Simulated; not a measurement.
Single-point calculation, with input and output: LiCuO₂

The run: single-point calculation of LiCuO₂ (4 atoms in the cell). Method and program: DFT PBE, scalar-relativistic, plane waves, PAW, spin-polarised.

The structure derives from a Materials Project entry. It belongs to a series of runs on one base structure; here: the same without U. Figures and captions count atoms from 1; the log counts them from 0 in places.

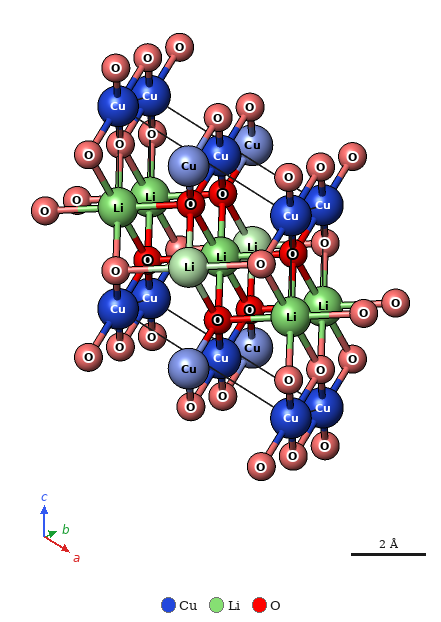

Fig. 1: The structure as given in the input (ball-and-stick view of the cell 2 times as large as that of the calculation, set on its symmetry axes, seen slightly off an axis; neighbours outside the cell are drawn fainter). An atom can appear more than once, as a periodic image.

Results in brief

- outcome: converged
- space group (tolerance 0.01 Å): C2/m (12)
- electrons treated: 34
- free energy: −7964.1210 eV
- Fermi energy: 7.900 eV
- gap on the k-point mesh: 0.35 eV
- net moment of the cell: 0.00 μB
- integrated absolute moment: 0.00 μB
- pressure: 3.51 GPa
- largest force (length of the vector): 0.201 eV/Å
- hardware: 4 threads of Arm Neoverse V1, 24 GiB of memory available, shared host
- wall time: 3.5 s (CPU time 13 s)
- peak memory: 0.37 GiB

Remarks

The program warns: some starting moments were not kept. Semilocal DFT without U tends to delocalise the d electrons of such compounds and to underestimate the gap.

The input
```yaml
crystal:
  lattice:
    - [2.8334879529, -1.3609504137, -0.0095414176]
    - [2.8334879529, 1.3609504137, -0.0095414176]
    - [-2.7062398408, 0.0, 4.7985493391]
  atoms:
    - { symbol: Cu, position: [0.0, 0.0, 0.0], spin: 2.0 }
    - { symbol: Li, position: [0.0, 0.0, 0.5] }
    - { symbol: O, position: [0.420961996, 0.420961996, 0.7434993857] }
    - { symbol: O, position: [0.579038004, 0.579038004, 0.2565006143] }
basis:
  ecutwfc: 420
  ecutrho_ratio: 4
kpoints:
  mp_grid: { grid: [6, 6, 4] }
hamiltonian:
  xc: pbe
scf:
  occupations: { method: gaussian, width: 0.05 }
output:
  forces: true
  stress: true
  eigenvalues: true
  populations: true
  write_density: true
  write_potential: true
  elf: true
  volumetric_format: npy
magnetization:
  spin_polarized: true
```

Run as:
```bash
dft run input.yaml --threads 4 --pin off --max-ram 8192MiB --backend cpu --events-out ev --progress --plain --runs-dir out
```

Log
```
Engine: dft, aarch64-unknown-linux-gnu
Pseudopotentials: kind: paw
Pseudopotential: Cu, paw, valence charge 19, recommended cutoff 420 eV (normal), Cu.paw
Pseudopotential: Li, paw, valence charge 3, recommended cutoff 420 eV (normal), Li.paw
Pseudopotential: O, paw, valence charge 6, recommended cutoff 420 eV (normal), O.paw
Functional definition: PBE
  parameter kappa = 0.804
  parameter beta = 0.06672455060314922
  exchange = pbe_x(kappa = kappa, mu = beta*pi^2/3)
  correlation = pbe_c(beta = beta)
Crystal: 4 atoms, lattice volume = 36.938 Å³
Basis set: ecut = 420 eV, 733 PW (Γ), exchange–correlation on 48×48×80 points (8 copies of the dense FFT grid, shifted against one another)
Bands: 22, of which v1, the nominal top of the filled ones, is band 17 counted from 1 (16 counted from 0)
Symmetry: 4 space group operations
Space group: C2/m (ITA 12), of the structure as read, at distance tolerance 3.3e-5 Å
Magnetic group: BNS 12.58 (UNI 65), of the structure as read, at distance tolerance 3.3e-5 Å
k-points: 47 of 144
Non-local potential: Cu, projectors of the file, l = 0: 3, l = 1: 2, l = 2: 3, l = 3: 1
Non-local potential: Li, projectors of the file, l = 0: 3, l = 1: 2, l = 2: 1
Non-local potential: O, projectors of the file, l = 0: 2, l = 1: 2, l = 2: 1
PAW form: soft (Blöchl's): semilocal exchange-correlation on the pseudo side does not see the compensation charge
PAW one-centre angular grid: Cu, 590 points (default); XC on 64 Gauss nodes
PAW one-centre angular grid: Li, 110 points (default); XC on 64 Gauss nodes
PAW one-centre angular grid: O, 110 points (default); XC on 64 Gauss nodes
Initial density: superposition of atomic densities (chi_scale 0.1, normalization cell, long waves kept (reshape's long-wave potential 0.19 eV rms))
Starting moments: Σ|m| = 2 μB on 1 of 4 sites
Initial wavefunctions: pseudopotential atomic-orbital guess
Functional: x = pbe(κ = 0.804, μ = 0.2195149727645171), c = pbe(β = 0.06672455060314922)
iter 1 solved again at ethr=2.81e-3 eV; its pass at ethr=3.10e-3 eV (dr2=9.54e-1 eV) is discarded
SCF iter   1: F=—  HF=-7963.207087 eV  |F-HF|=—  |Δ(HF+E_count)|=         —  Δρ=1.69e-1 (↑1.24e-1 ↓1.69e-1)  dr2=9.59e-1  dr2_m=6.90e0  M=0.028 μB ∫|m|=0.407 μB  β_m=0.30  ethr=2.81e-3  ⟨swp⟩=1.0  Hψ=10788  notcnv=0
preconditioner: auto → Resta (q_TF=auto, 2.691 Å⁻¹)  ε∞=5.5  [insulator: Δε(μ)=0.123 eV  Ē_g=14.169 eV  σ=0.050 eV  W_gap=0.60  n_scr=18 (ndim 8)  ℏωp=29.9 eV  f_vac=0.000  D(μ)=0.41/eV (n_scr^D=2)  ε∞_Penn≈5.5]
spin=Collinear: Resta preconditioning applied to the charge; magnetization (m = ρ↑ − ρ↓) channel mixes plain (no charge-response kernel on spin).
SCF iter   2: F=—  HF=-7963.527131 eV  |F-HF|=—  |Δ(HF+E_count)|=   3.20e-1  Δρ=1.16e-1 (↑1.16e-1 ↓9.68e-2)  dr2=4.73e-1  dr2_m=3.60e0  M=0.016 μB ∫|m|=0.358 μB  β_m=0.30  ethr=2.81e-3  ⟨swp⟩=2.1  Hψ=3204  notcnv=0
preconditioner: auto → Kerker (q_TF=auto, 2.691 Å⁻¹)  [metal: Δε(μ)=0.015 eV  Ē_g=13.942 eV  σ=0.050 eV  W_gap=0.17  n_scr=18 (ndim 8)  ℏωp=29.9 eV  f_vac=0.000  D(μ)=0.37/eV (n_scr^D=2)]
spin=Collinear: Kerker preconditioning applied to the charge; magnetization (m = ρ↑ − ρ↓) channel mixes plain (no charge-response kernel on spin).
SCF iter   3: F=—  HF=-7963.777990 eV  |F-HF|=—  |Δ(HF+E_count)|=   2.51e-1  Δρ=8.03e-2 (↑8.03e-2 ↓7.68e-2)  dr2=1.94e-1  dr2_m=1.97e0  M=0.006 μB ∫|m|=0.289 μB  β_m=0.30  ethr=1.39e-3  ⟨swp⟩=2.1  Hψ=3427  notcnv=0  defer=75
SCF iter   4: F=—  HF=-7964.016130 eV  |F-HF|=—  |Δ(HF+E_count)|=   2.38e-1  Δρ=6.38e-2 (↑6.38e-2 ↓4.55e-2)  dr2=1.21e-1  dr2_m=1.01e0  M=0.027 μB ∫|m|=0.244 μB  β_m=0.30  ethr=5.72e-4  ⟨swp⟩=2.2  Hψ=3971  notcnv=0  defer=91
SCF iter   5: F=—  HF=-7964.050852 eV  |F-HF|=—  |Δ(HF+E_count)|=   3.47e-2  Δρ=4.48e-2 (↑4.48e-2 ↓3.82e-2)  dr2=2.67e-2  dr2_m=5.82e-1  M=0.010 μB ∫|m|=0.196 μB  β_m=0.30  ethr=3.55e-4  ⟨swp⟩=2.0  Hψ=3105  notcnv=0  defer=89
SCF iter   6: F=—  HF=-7964.071445 eV  |F-HF|=—  |Δ(HF+E_count)|=   2.06e-2  Δρ=3.43e-2 (↑2.85e-2 ↓3.43e-2)  dr2=8.66e-3  dr2_m=3.33e-1  M=0.002 μB ∫|m|=0.157 μB  β_m=0.30  ethr=7.86e-5  ⟨swp⟩=2.0  Hψ=3303  notcnv=0  defer=89
SCF iter   7: F=—  HF=-7964.094167 eV  |F-HF|=—  |Δ(HF+E_count)|=   2.27e-2  Δρ=2.63e-2 (↑2.09e-2 ↓2.63e-2)  dr2=7.24e-3  dr2_m=1.88e-1  M=0.000 μB ∫|m|=0.127 μB  β_m=0.30  ethr=2.55e-5  ⟨swp⟩=1.7  Hψ=2443  notcnv=0  defer=89
SCF iter   8: F=—  HF=-7964.105136 eV  |F-HF|=—  |Δ(HF+E_count)|=   1.10e-2  Δρ=2.01e-2 (↑2.01e-2 ↓1.56e-2)  dr2=5.46e-3  dr2_m=1.07e-1  M=0.000 μB ∫|m|=0.103 μB  β_m=0.30  ethr=2.13e-5  ⟨swp⟩=2.5  Hψ=3483  notcnv=0  defer=89
SCF iter   9: F=—  HF=-7964.111227 eV  |F-HF|=—  |Δ(HF+E_count)|=   6.09e-3  Δρ=1.47e-2 (↑1.47e-2 ↓1.23e-2)  dr2=1.48e-3  dr2_m=6.16e-2  M=0.000 μB ∫|m|=0.083 μB  β_m=0.30  ethr=1.61e-5  ⟨swp⟩=1.0  Hψ=2221  notcnv=0  defer=89
Mixer restart at iter 9: flushing history
spin-set hold released at iteration 9 (site moments contracting): the magnetisation degrees of freedom join the quasi-Newton model from the next iteration; the mixer history was flushed
SCF iter  10: F=—  HF=-7964.115113 eV  |F-HF|=—  |Δ(HF+E_count)|=   3.89e-3  Δρ=1.09e-2 (↑1.09e-2 ↓9.61e-3)  dr2=4.45e-4  dr2_m=3.57e-2  M=0.000 μB ∫|m|=0.068 μB  β_m=0.65  ethr=4.34e-6  ⟨swp⟩=1.6  Hψ=2362  notcnv=0  defer=89
SCF iter  11: F=—  HF=-7964.121957 eV  |F-HF|=—  |Δ(HF+E_count)|=   6.84e-3  Δρ=2.96e-3 (↑2.96e-3 ↓1.84e-3)  dr2=5.70e-3  dr2_m=1.76e-4  M=0.000 μB ∫|m|=0.012 μB  β_m=0.49  ethr=1.31e-6  ⟨swp⟩=2.0  Hψ=3444  notcnv=0  defer=89
SCF iter  12: F=—  HF=-7964.120902 eV  |F-HF|=—  |Δ(HF+E_count)|=   1.06e-3  Δρ=8.37e-4 (↑4.75e-4 ↓8.37e-4)  dr2=5.91e-5  dr2_m=1.27e-4  M=0.000 μB ∫|m|=0.011 μB  β_m=0.75  ethr=1.31e-6  ⟨swp⟩=2.0  Hψ=3885  notcnv=0  defer=89
SCF iter  13: F=—  HF=-7964.121018 eV  |F-HF|=—  |Δ(HF+E_count)|=   1.16e-4  Δρ=4.78e-4 (↑2.01e-4 ↓4.78e-4)  dr2=3.44e-5  dr2_m=3.07e-5  M=0.000 μB ∫|m|=0.005 μB  β_m=0.87  ethr=1.74e-7  ⟨swp⟩=2.0  Hψ=3104  notcnv=0  defer=89
SCF iter  14: F=—  HF=-7964.121029 eV  |F-HF|=—  |Δ(HF+E_count)|=   1.17e-5  Δρ=1.67e-4 (↑1.48e-4 ↓1.67e-4)  dr2=2.41e-5  dr2_m=2.04e-7  M=-0.000 μB ∫|m|=0.000 μB  β_m=0.87  ethr=1.01e-7  ⟨swp⟩=2.3  Hψ=3208  notcnv=0  defer=89
SCF iter  15: F=—  HF=-7964.121026 eV  |F-HF|=—  |Δ(HF+E_count)|=   3.88e-6  Δρ=4.37e-5 (↑4.37e-5 ↓4.15e-5)  dr2=2.10e-6  dr2_m=1.92e-8  M=-0.000 μB ∫|m|=0.000 μB  β_m=0.93  ethr=7.09e-8  ⟨swp⟩=2.1  Hψ=2794  notcnv=0  defer=89
SCF iter  16: F=—  HF=-7964.121026 eV  |F-HF|=—  |Δ(HF+E_count)|=   1.31e-8  Δρ=2.05e-5 (↑1.94e-5 ↓2.05e-5)  dr2=6.98e-7  dr2_m=3.24e-9  M=-0.000 μB ∫|m|=0.000 μB  β_m=0.95  ethr=6.17e-9  ⟨swp⟩=1.7  Hψ=2585  notcnv=0  defer=89
SCF iter  17: F=—  HF=-7964.121026 eV  |F-HF|=—  |Δ(HF+E_count)|=   8.72e-8  Δρ=4.79e-6 (↑3.91e-6 ↓4.79e-6)  dr2=6.37e-8  dr2_m=8.97e-10  M=-0.000 μB ∫|m|=0.000 μB  β_m=0.92  ethr=2.94e-10  ⟨swp⟩=10.2  Hψ=12997  notcnv=0
SCF iter  18: F=—  HF=-7964.121026 eV  |F-HF|=—  |Δ(HF+E_count)|=   1.88e-8  Δρ=1.73e-6 (↑1.11e-6 ↓1.73e-6)  dr2=4.16e-9  dr2_m=4.08e-10  M=0.000 μB ∫|m|=0.000 μB  β_m=0.96  ethr=1.87e-10  ⟨swp⟩=6.1  Hψ=9997  notcnv=0
SCF iter  19: F=—  HF=-7964.121026 eV  |F-HF|=—  |Δ(HF+E_count)|=  6.10e-10  Δρ=8.94e-7 (↑8.94e-7 ↓7.09e-7)  dr2=6.61e-10  dr2_m=5.77e-11  M=0.000 μB ∫|m|=0.000 μB  β_m=0.98  ethr=1.22e-11  ⟨swp⟩=6.0  Hψ=9452  notcnv=0
SCF iter  20: F=-7964.121026 eV  HF=-7964.121026 eV  |F-HF|=2.73e-12  |Δ(HF+E_count)|=  1.36e-11  Δρ=1.46e-7 (↑7.14e-8 ↓1.46e-7)  dr2=6.04e-12  dr2_m=2.43e-12  M=0.000 μB ∫|m|=0.000 μB  ethr=1.94e-12  ⟨swp⟩=5.0  Hψ=8387  notcnv=0
SCF 1 converged in 20 iterations: F = -7964.121026 eV  dr2 = 6.04e-12
  greatest PAW one-centre occupation: 1.000 electrons in one spin orbital (limit 2), on the Cu atom at site 0 (counted from 0), in its partial waves of l = 0
```

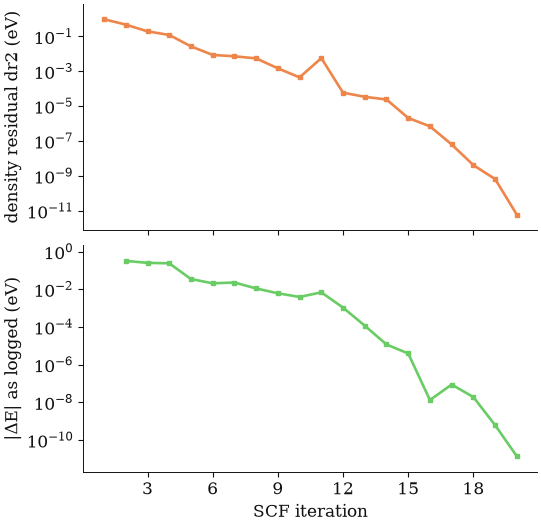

Fig. 2: Convergence of the self-consistent field: density residual dr2 and size of the energy change against the SCF iteration. The residual comes down, with one marked jump up, by a factor of about 15, at step 11.

```
WARN: the starting moments were not kept: the SCF closed with an absolute magnetisation of 1.5e-6 μB, where they sum to 2 μB in size (1 site). That is at most 0.1 of that sum. Measured as dr2_m measures the in/out step, that magnetisation stands 1.0e-12 eV from none, at or under the dr2_threshold of 1.0e-7 eV: it is no larger than a step whose dr2_m would equal this threshold. The system may hold no moment; this SCF shows only that its start led to no more than that. To try another start: raise the starting moments (crystal.atoms[].spin, magnetization.per_species, magnetization.initial_magnetization, or on a non-collinear deck that types none of these the spinor_matrix: blocks that start its atoms; where the total moment is fixed, keep their sum and leave initial_magnetization as it is; typed ones take the place of any that the run laid by itself, positive ones on a crystal's lanthanoids without a Hubbard term where scf.initial_density.shell_occupations: [] is typed) or, if the notice of its spin-set hold's release reads "site moments contracting" or "site moments show no strong build", lengthen the hold (scf.mixing.spin_hold: { on: { confirm: 4 } }). Each may lead to a state that holds a moment. A second SCF, from the converged charge density, with the starting moments and any scf.initial_density.shell_occupations laid on it anew, would have followed, and was not run: the deck does not ask for one (magnetization.retry_lost_moments is false, the default). To let it run, set magnetization.retry_lost_moments: true and run the deck again, where that key's refused combinations let it; where memory then withholds it, that run's warning says so.
SCF converged after 20 iterations
Magnetization: 0.0000 μB (17.0000 up, 17.0000 down)
Absolute magnetization: 0.0000 μB (∫|ρ↑−ρ↓|, with the PAW one-centre terms)
Spin contamination: 0.0000 ħ² per cell (⟨S²⟩ above its minimum at these occupations)
Per-site moments (μB) at R_I (Å): [(-3.85074921022926e-9, 0.7632985644349435), (-1.4878232411730739e-8, 0.8581336514131196), (1.3549495529202123e-7, 0.7632985644349435), (1.3549495536351862e-7, 0.7632985644349435)]
Free energy (F): -7964.121026 eV
Harris-Foulkes:  -7964.121026 eV  (|F-HF|=2.73e-12)
Internal energy: -7964.121025 eV  (E = F + TS)
E sigma→0 (E₀):  -7964.121025 eV
Fermi energy:    7.900132 eV
--- Per-component energies (eV) ---
  E_band       = -599.432076
  E_kinetic    = 668.224608
  E_local      = -6268.563891  (includes V_loc(G=0)·N_el)
  E_nonlocal   = 442.894895
  E_hartree    = 2695.103130
  E_xc         = -248.242469
  E_vxc        = -318.183787  (∫ρ·V_xc dr)
  E_paw        = -1988.281228  (= ΣΔE_a)
  E_vpaw       = -514.015177  (= ΣTr[D̂ρ^β])
  E_aug_tail   = 0.004929  (compensation charges beyond the density's cutoff)
  E_ewald      = -3265.260999
  E_smearing   = -0.000000  (= −TS)
  E_closure    = -0.000000  (closes the sum)
  Σ components = -7964.121026   (vs F -7964.121026, Δ=0.00e0)
--- Forces (eV/Å), atoms counted from 1 ---
  atom   1  Cu     0.00000000     0.00000000     0.00000000
  atom   2  Li     0.00000000     0.00000000    -0.00000000
  atom   3  O     -0.04796668    -0.00000000     0.19492002
  atom   4  O      0.04796668     0.00000000    -0.19492002
  max |Σ_I F_I| component: 0.00e0 eV/Å
--- Stress (GPa, compression-positive) ---
        4.899833       0.000000       0.380500
        0.000000       2.690487      -0.000000
        0.380492      -0.000000       2.950519
  P = ⅓ Tr σ = 3.5136 GPa (35.136 kbar)
--- Band table (eV; the first three rows and the last of 94) ---
  k-point 0 ↑: bands = ["-105.2487", "-62.9505", "-62.9267", "-61.8648", "-35.4893", "-10.7962", "-9.3395", "1.3637", "2.4831", "4.2881", "4.9938", "5.3066", "5.6238", "6.2701", "6.4261", "6.9303", "7.7073", "9.3350", "12.7575", "15.9864", "20.9308", "22.8018"]
  k-point 1 ↑: bands = ["-105.2487", "-62.9506", "-62.9267", "-61.8648", "-35.4892", "-10.6726", "-9.5208", "1.7724", "2.5098", "4.2824", "4.9849", "5.3064", "5.4810", "6.3013", "6.3118", "6.3855", "7.7137", "9.4423", "13.2133", "16.0387", "21.1391", "22.9295"]
  k-point 2 ↑: bands = ["-105.2487", "-62.9505", "-62.9267", "-61.8648", "-35.4892", "-10.4965", "-9.7528", "2.3024", "2.5373", "4.2970", "4.9576", "5.0811", "5.3063", "5.9558", "6.2038", "6.4208", "7.6917", "9.5438", "13.6350", "16.1081", "21.3240", "22.8657"]
  k-point 46 ↓: bands = ["-105.2484", "-62.9514", "-62.9265", "-61.8702", "-35.4757", "-10.3606", "-9.0281", "1.6353", "2.3767", "3.1158", "3.2218", "5.2740", "5.5633", "6.1818", "6.6687", "6.6784", "7.0761", "9.1277", "14.5993", "16.9246", "20.2051", "21.1681"]
--- Löwdin populations: 4 sites ---
  site symbol       q [e]    m [muB]
     0     Cu     17.7709    -0.0000
     1     Li      2.2822    -0.0000
     2      O      6.8730     0.0000
     3      O      6.8730     0.0000
  spilling = 0.005911 (of n_electrons = 34.000000)
```

File populations.tsv
```
# site	symbol	l	j	q_up	q_dn
# orbitals = lowdin
# n_electrons = 34.000000
# spilling = 0.005911
0	Cu	0_3S	-	0.996993	0.996993
0	Cu	0_4S	-	0.282122	0.282122
0	Cu	1_3P	-	2.998935	2.998935
0	Cu	2_3D	-	4.607384	4.607384
1	Li	0_1S	-	0.979897	0.979897
1	Li	0_2S	-	0.161227	0.161227
2	O	0_2S	-	0.915692	0.915692
2	O	1_2P	-	2.520788	2.520787
3	O	0_2S	-	0.915692	0.915692
3	O	1_2P	-	2.520788	2.520787
```

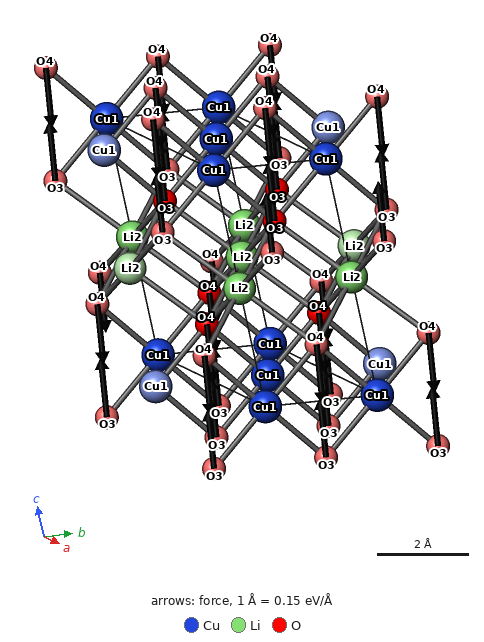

Fig. 3: Forces on the atoms as black arrows (ball-and-stick view of the cell 2 times as large as that of the calculation, set on its symmetry axes, seen slightly off an axis; neighbours outside the cell are drawn fainter; atoms are numbered from 1 in the order of the input). The largest act on O3, O4 (0.20 eV/Å). The geometry is not a stationary point of this energy.

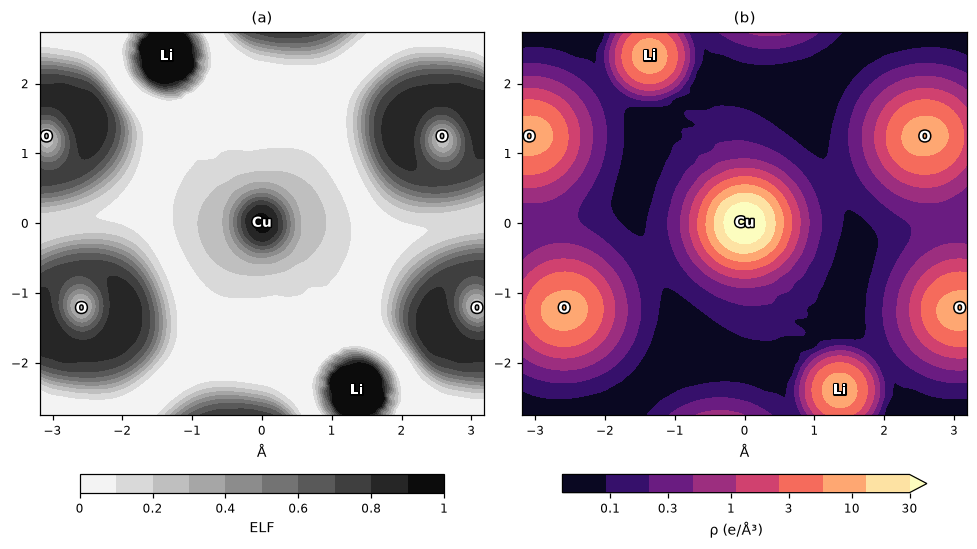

Fig. 4: (a) electron localisation function; (b) valence charge density (pseudo) on the (010) plane of the conventional cell. Atoms in the plane: Cu, Li and O. Li–O (2.08 Å): the density is about 0.28 e/Å³ at the midpoint; the ELF is about 0.60 at the midpoint. Away from the nuclei the density in this plane falls to 0.04 e/Å³ at its lowest. The strong features right at Cu and Li lie inside the PAW spheres (semicore, d or f shells) and say nothing about bonding. In a PAW calculation such maps are meaningful between the atoms, not at the nuclei.

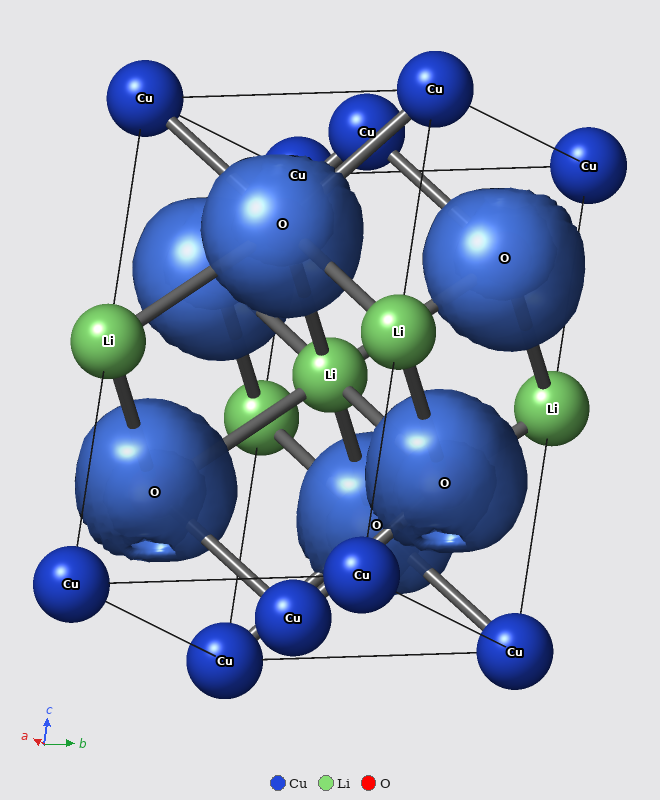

Fig. 5: Isosurface of the electron localisation function at 0.75 (blue), seen at an oblique angle. Only the valence region is drawn (cores and ρ < 0.01 e/Å³ removed). Sticks mark near contacts. The outline is the cell set on symmetry axes. Values along the shortest contacts: Cu–O (1.85 Å): the ELF is about 0.30 at the midpoint. Li–O (2.08 Å): the ELF is about 0.60 at the midpoint.
